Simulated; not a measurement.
# LaMg$_{2}$Si$_{2}$: single-point calculation

The run: single-point calculation of LaMg$_{2}$Si$_{2}$ (P4/mmm, 5 atoms in the cell). Method and program: DFT PBEsol, scalar-relativistic, plane waves, PAW, no spin polarisation.

The structure derives from a Materials Project entry. Figures and captions count atoms from 1; the log counts them from 0 in places.

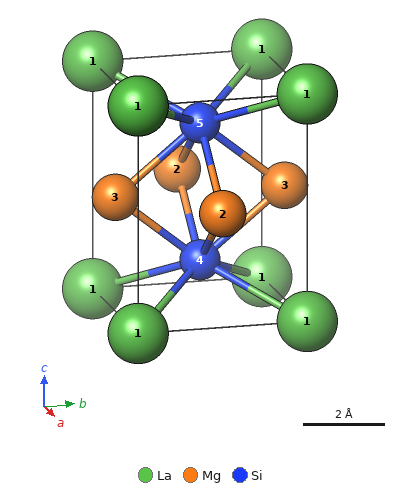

*The structure as given in the input (ball-and-stick view of the cell of the calculation, seen slightly off an axis; atoms are numbered from 1 in the order of the input). An atom can appear more than once, as a periodic image.*

The input:
```yaml
crystal:
  lattice:
    - [4.3307426, 0.0, 0.0]
    - [0.0, 4.3307426, 0.0]
    - [0.0, 0.0, 5.83358259]
  atoms:
    - { symbol: La, position: [0.0, 0.0, 0.0] }
    - { symbol: Mg, position: [0.0, 0.5, 0.5] }
    - { symbol: Mg, position: [0.5, 0.0, 0.5] }
    - { symbol: Si, position: [0.5, 0.5, 0.19906604] }
    - { symbol: Si, position: [0.5, 0.5, 0.80093396] }
basis:
  ecutwfc: 420
kpoints:
  mp_grid: { grid: [4, 4, 4] }
hamiltonian:
  xc: pbesol
scf:
  occupations: { method: gaussian, width: 0.1 }
output:
  forces: true
  stress: true
  eigenvalues: true
```

Run on 8 threads of Intel Xeon (Granite Rapids), 32 GiB of memory available, shared host.

Command:
```bash
dft run input.yaml --threads 8 --pin off --max-ram 14336MiB --backend cpu --events-out ev --progress --plain --runs-dir out
```

What the program printed:
```
Engine: dft, x86_64-unknown-linux-gnu
Pseudopotentials: kind: paw
Pseudopotential: La, paw, valence charge 11, recommended cutoff 420 eV (normal), La.paw
Pseudopotential: Mg, paw, valence charge 10, recommended cutoff 420 eV (normal), Mg.paw
Pseudopotential: Si, paw, valence charge 4, recommended cutoff 420 eV (normal), Si.paw
Functional definition: PBEsol
  exchange = pbesol_x
  correlation = pbesol_c
Crystal: 5 atoms, lattice volume = 109.411 Å³
Basis set: ecut = 420 eV, 2139 PW (Γ), exchange–correlation on 60×60×80 points (8 copies of the dense FFT grid, shifted against one another)
Bands: 25, of which v1, the nominal top of the filled ones, is band 20 counted from 1 (19 counted from 0)
Symmetry: 16 space group operations
Space group: P4/mmm (ITA 123), of the structure as read, at distance tolerance 4.8e-5 Å
k-points: 18 of 64
Non-local potential: La, projectors of the file, l = 0: 3, l = 1: 2, l = 2: 2, l = 3: 3
Non-local potential: Mg, projectors of the file, l = 0: 3, l = 1: 2, l = 2: 1
Non-local potential: Si, projectors of the file, l = 0: 2, l = 1: 2, l = 2: 2
PAW form: soft (Blöchl's): semilocal exchange-correlation on the pseudo side does not see the compensation charge
PAW frozen core: La, regenerated for the run's functional, and the local potential with it (the file was generated under x = pbe(κ = 0.804, μ = 0.2195149727645171), c = pbe(β = 0.06672455060314922))
PAW frozen core: Mg, regenerated for the run's functional, and the local potential with it (the file was generated under x = pbe(κ = 0.804, μ = 0.2195149727645171), c = pbe(β = 0.06672455060314922))
PAW frozen core: Si, regenerated for the run's functional, and the local potential with it (the file was generated under x = pbe(κ = 0.804, μ = 0.2195149727645171), c = pbe(β = 0.06672455060314922))
PAW one-centre angular grid: La, 590 points (default); XC on 64 Gauss nodes
PAW one-centre angular grid: Mg, 110 points (default); XC on 64 Gauss nodes
PAW one-centre angular grid: Si, 110 points (default); XC on 64 Gauss nodes
Initial density: superposition of atomic densities (neutral atoms: chi_scale 0, normalization atom), corrected by the library's trained network
Initial wavefunctions: pseudopotential atomic-orbital guess
Functional: x = pbesol(κ = 0.804, μ = 0.12345679012345678), c = pbesol(β = 0.046)
SCF iter   1: F=—  HF=-11230.797268 eV  |F-HF|=—  |Δ(HF+E_count)|=         —  Δρ=2.11e-3  dr2=8.08e-3  ethr=1.77e-3  ⟨swp⟩=5.7  Hψ=2003  notcnv=0
preconditioner: auto → Kerker (q_TF=auto, 2.297 Å⁻¹)  [metal: Δε(μ)=0.094 eV  Ē_g=5.229 eV  σ=0.100 eV  W_gap=0.49  n_scr=20 (ndim 8)  ℏωp=13.7 eV  f_vac=0.000  D(μ)=1.91/eV (n_scr^D=6)]
SCF iter   2: F=—  HF=-11230.796370 eV  |F-HF|=—  |Δ(HF+E_count)|=   8.98e-4  Δρ=1.23e-3  dr2=3.74e-3  ethr=2.07e-5  ⟨swp⟩=2.6  Hψ=914  notcnv=0
SCF iter   3: F=—  HF=-11230.795460 eV  |F-HF|=—  |Δ(HF+E_count)|=   9.09e-4  Δρ=3.83e-4  dr2=5.09e-4  ethr=9.60e-6  ⟨swp⟩=2.0  Hψ=499  notcnv=0
SCF iter   4: F=—  HF=-11230.795302 eV  |F-HF|=—  |Δ(HF+E_count)|=   1.59e-4  Δρ=8.41e-5  dr2=6.30e-6  ethr=1.31e-6  ⟨swp⟩=2.0  Hψ=543  notcnv=0
SCF iter   5: F=—  HF=-11230.795349 eV  |F-HF|=—  |Δ(HF+E_count)|=   4.79e-5  Δρ=1.35e-5  dr2=3.00e-7  ethr=1.62e-8  ⟨swp⟩=2.0  Hψ=622  notcnv=0
SCF iter   6: F=-11230.795349 eV  HF=-11230.795349 eV  |F-HF|=5.58e-9  |Δ(HF+E_count)|=   3.98e-8  Δρ=3.87e-6  dr2=2.33e-8  ethr=2.56e-10  ⟨swp⟩=9.1  Hψ=2184  notcnv=0
SCF 1 converged in 6 iterations: F = -11230.795349 eV  dr2 = 2.33e-8
  greatest PAW one-centre occupation: 1.000 electrons in one spin orbital (limit 2), on the Mg atom at site 2 (counted from 0), in its partial waves of l = 0
```

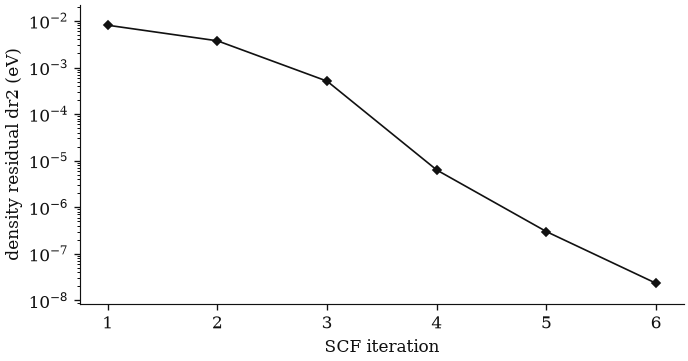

*Convergence of the self-consistent field: density residual dr2 against the SCF iteration.*

The residual falls at every step.

```
SCF converged after 6 iterations
Free energy (F): -11230.795349 eV
Harris-Foulkes:  -11230.795349 eV  (|F-HF|=5.58e-9)
Internal energy: -11230.785484 eV  (E = F + TS)
E sigma→0 (E₀):  -11230.790417 eV
Entropy (-TS):   -0.009865 eV (-1.973 meV/atom)
Fermi energy:    8.607784 eV
--- Per-component energies (eV) ---
  E_band       = -692.536382
  E_kinetic    = 422.295068
  E_local      = -3716.846373  (includes V_loc(G=0)·N_el)
  E_nonlocal   = 340.871334
  E_hartree    = 1349.388161
  E_xc         = -305.080539
  E_vxc        = -315.306406  (∫ρ·V_xc dr)
  E_paw        = -6888.374733  (= ΣΔE_a)
  E_vpaw       = -122.327620  (= ΣTr[D̂ρ^β])
  E_aug_tail   = 0.000005  (compensation charges beyond the density's cutoff)
  E_ewald      = -2433.388762
  E_core_change = 0.350355  (= ΣΔE_core)
  E_smearing   = -0.009865  (= −TS)
  E_closure    = 0.000000  (closes the sum)
  Σ components = -11230.795349   (vs F -11230.795349, Δ=0.00e0)
--- Forces (eV/Å), atoms counted from 1 ---
  atom   1  La    -0.00000000    -0.00000000    -0.00000000
  atom   2  Mg     0.00000000    -0.00000000     0.00000000
  atom   3  Mg     0.00000000    -0.00000000    -0.00000000
  atom   4  Si     0.00000000     0.00000000    -0.12249879
  atom   5  Si    -0.00000000     0.00000000     0.12249879
  max |Σ_I F_I| component: 1.39e-17 eV/Å
--- Stress (GPa, compression-positive) ---
       -2.485415       0.000000      -0.000000
        0.000000      -2.485415      -0.000000
       -0.000000      -0.000000      -1.635404
  P = ⅓ Tr σ = -2.2021 GPa (-22.021 kbar)
--- Band table (eV; the first three rows and the last of 18) ---
  k-point 0: bands = ["-66.7568", "-66.7532", "-33.7205", "-33.7205", "-33.6929", "-33.6929", "-33.6813", "-33.6758", "-24.0075", "-7.7804", "-7.6428", "-7.6428", "-1.1622", "2.9150", "3.2804", "7.0767", "7.0767", "7.6239", "8.4261", "8.5570", "8.5570", "10.2012", "10.2252", "10.2252", "10.5801"]
  k-point 1: bands = ["-66.7568", "-66.7532", "-33.7205", "-33.7205", "-33.6929", "-33.6929", "-33.6813", "-33.6758", "-24.0074", "-7.7918", "-7.6425", "-7.6425", "-0.9243", "1.4974", "5.0262", "7.1628", "7.1628", "7.7342", "8.1796", "8.1796", "8.8384", "10.0454", "10.1337", "10.4627", "10.4627"]
  k-point 2: bands = ["-66.7568", "-66.7532", "-33.7205", "-33.7205", "-33.6929", "-33.6929", "-33.6813", "-33.6758", "-24.0072", "-7.8032", "-7.6421", "-7.6421", "-0.5336", "0.6555", "6.6363", "7.3096", "7.3096", "7.8227", "7.8227", "7.8656", "8.1243", "9.8474", "10.2407", "10.5676", "10.5738"]
  k-point 17: bands = ["-66.7550", "-66.7550", "-33.7277", "-33.7168", "-33.6982", "-33.6857", "-33.6784", "-33.6784", "-23.9818", "-7.8635", "-7.8635", "-7.7170", "-0.0661", "1.8460", "4.9091", "4.9091", "6.4539", "6.4539", "7.7629", "7.9945", "9.7398", "9.9788", "10.4283", "10.4283", "10.6173"]
```

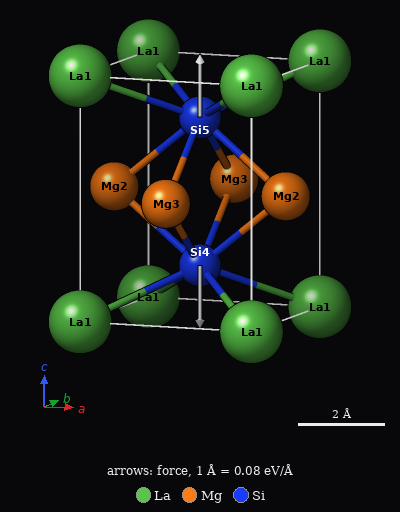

*Forces on the atoms as white arrows (ball-and-stick view of the cell of the calculation, seen slightly off an axis; atoms are numbered from 1 in the order of the input).*

The largest act on Si4, Si5 (0.12 eV/Å). The geometry is not a stationary point of this energy.

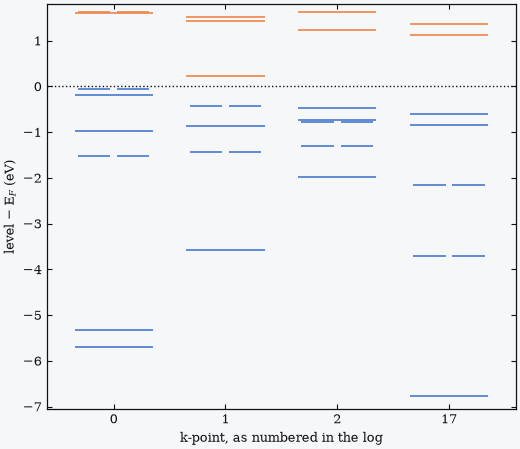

*Kohn–Sham levels near the Fermi level (dotted) at the few k-points that the log prints; levels within 0.02 eV of each other stand side by side.*

The system is metallic on the full mesh.

Key numbers:

- outcome: converged
- space group (tolerance 0.01 Å): P4/mmm (123)
- electrons treated: 39
- free energy: −11230.7953 eV
- Fermi energy: 8.608 eV
- gap on the k-point mesh: none (metallic)
- pressure: −2.20 GPa
- largest force (length of the vector): 0.122 eV/Å
- peak memory: 0.54 GiB

The PBEsol single point behind this (5 atoms in its input) took 0.44 s (wall time) on 8 threads of Intel Xeon 6975P-C (Granite Rapids). The machine was shared with other jobs. The program was a development build.
